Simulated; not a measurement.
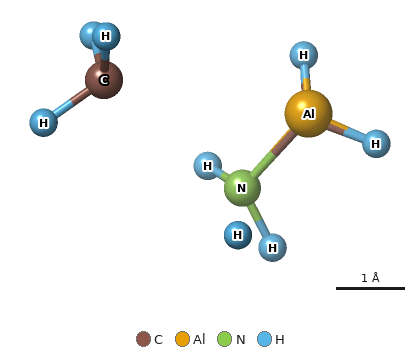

**Figure 1.** The input geometry (ball-and-stick view, seen at a tilt). Sticks mark near contacts. Bond lengths as drawn: Al–C 0.07 Å, Al–H 1.02 to 1.10 Å, Al–N 1.58 Å, C–H 1.09 to 1.10 Å, C–N 1.53 Å and H–N 1.01 Å.

Single-point calculation of C2H8AlN (charge +1)

C2H8AlN, charge +1, multiplicity 2, computed with UKS SVWN5/aug-cc-pVDZ.

Some settings of this run were made unusual or wrong on purpose. The geometry comes from this level: PBE0-D4/def2-TZVP.

Input
```yaml
crystal:
  periodic: [false, false, false]
  atoms:
    - {symbol: C, position_ang: [-1.307231, 1.350471, -0.569905]}
    - {symbol: Al, position_ang: [1.369412, -0.263570, 0.765406]}
    - {symbol: C, position_ang: [1.319412, -0.313570, 0.765406]}
    - {symbol: N, position_ang: [0.759216, -1.215094, -0.331447]}
    - {symbol: H, position_ang: [-2.153999, 1.010286, -1.173785]}
    - {symbol: H, position_ang: [-1.664259, 2.198260, 0.024207]}
    - {symbol: H, position_ang: [-0.545612, 1.739204, -1.253080]}
    - {symbol: H, position_ang: [-1.543530, -0.999700, 1.482371]}
    - {symbol: H, position_ang: [2.038665, 0.384962, 0.343661]}
    - {symbol: H, position_ang: [1.790239, -0.907510, 1.544771]}
    - {symbol: H, position_ang: [1.140149, -1.027969, -1.248350]}
    - {symbol: H, position_ang: [0.855549, -2.200638, -0.131450]}
basis:
  gaussian: {orbitals: aug-cc-pVDZ, final_grid: {core_spheres: 20, valence_spheres: 16, degree: 47}}
total_charge: 1
magnetization: {spin_polarized: true, initial_magnetization: 1}
hamiltonian: {xc: {name: SVWN5}}
output: {forces: true}
```

Run on 2 threads of Intel Xeon @ 3.00GHz, 11 GiB of memory available, shared host.

Launched with:
```bash
dft run in.yaml --threads 2 --pin off --events-out ev --progress --plain --max-ram 4352MiB
```

Output
```
Functional definition: SVWN5
  name "SVWN5"
  cite "Dirac, Proc. Camb. Phil. Soc. 26, 376 (1930) doi:10.1017/S0305004100016108"
  cite "Slater, Phys. Rev. 81, 385 (1951) doi:10.1103/PhysRev.81.385"
  cite "Vosko, Wilk & Nusair, Can. J. Phys. 58, 1200 (1980) doi:10.1139/p80-159"
  exchange = slater_x
  correlation = vwn5_c
1546 factors; their error is unknown
mean field evaluation 1: about 364.2932 eV, gradient 1.0e2 eV
mean field evaluation 2: about 572.0994 eV, gradient 1.7e2 eV
mean field evaluation 4: about 361.9203 eV, gradient 7.5e1 eV
mean field evaluation 8: about 315.9059 eV, gradient 8.1e0 eV
mean field evaluation 16: about 315.8882 eV, gradient 8.7e-1 eV
mean field evaluation 32: about 314.7378 eV, gradient 3.6e0 eV
mean field evaluation 64: about 316.0491 eV, gradient 4.8e0 eV
a density is far from that of the atoms, so the factors are made again for it
1791 factors; integrals over basis functions are off by at most 6.1e-4 eV
mean field evaluation 96: about 315.7646 eV, gradient 1.5e-3 eV
mean field 315.76458466 eV, 11.6041344533 hartree, gradient 1.5e-5 eV, S^2 1.526345; 0 other end points of the search recorded, 0 dependent functions left out
the calculation of the forces begins
reference 315.76446326 eV, 11.6041299920 hartree; 20, 19 occupied and 148, 149 virtual orbitals, 1791 factors
Total energy: 315.76446326 eV, 11.6041299920 hartree
Atom 0 at    -1.307231     1.350471    -0.569905 Å, force     0.043734     0.445630    -0.836913 eV/Å
Atom 1 at     1.369412    -0.263570     0.765406 Å, force 142749.158584 142720.943284   -55.920820 eV/Å
Atom 2 at     1.319412    -0.313570     0.765406 Å, force -142747.476291 -142712.101475    72.417326 eV/Å
Atom 3 at     0.759216    -1.215094    -0.331447 Å, force    -4.106027    -6.322743   -11.183985 eV/Å
Atom 4 at    -2.153999     1.010286    -1.173785 Å, force    -0.166964    -0.886653     0.139210 eV/Å
Atom 5 at    -1.664259     2.198260     0.024207 Å, force     0.303942    -0.077706     1.110623 eV/Å
Atom 6 at    -0.545612     1.739204    -1.253080 Å, force     1.394117    -0.431845     0.349737 eV/Å
Atom 7 at    -1.543530    -0.999700     1.482371 Å, force     0.387093    -0.002952    -0.159845 eV/Å
Atom 8 at     2.038665     0.384962     0.343661 Å, force    -1.529533    -6.704016     0.537415 eV/Å
Atom 9 at     1.790239    -0.907510     1.544771 Å, force    -0.582963     4.444284    -6.429269 eV/Å
Atom 10 at     1.140149    -1.027969    -1.248350 Å, force     0.926426     1.351680    -0.672320 eV/Å
Atom 11 at     0.855549    -2.200638    -0.131450 Å, force     1.647881    -0.657488     0.648840 eV/Å
Dipole moment:     0.573048    -0.182890     0.219968 e Å
```

What the run reported

```json
{"quantity": "outcome", "value": "converged"}
{"quantity": "total energy", "value": "315.7645 eV"}
{"quantity": "⟨S²⟩", "value": "1.526"}
{"quantity": "SCF solution under orbital rotations", "value": "stable"}
{"quantity": "largest force (length of the vector)", "value": "201857.854 eV/Å"}
{"quantity": "wall time", "value": "19 s (CPU time 36 s)"}
{"quantity": "peak memory", "value": "0.6 GiB"}
```

What went wrong

This input holds a deliberate fault: two atoms are placed far too close. The program still converged; that alone doesn't make its numbers results for the intended system. ⟨S²⟩ is 1.53 against 0.75 for a pure state: the solution is spin-contaminated.
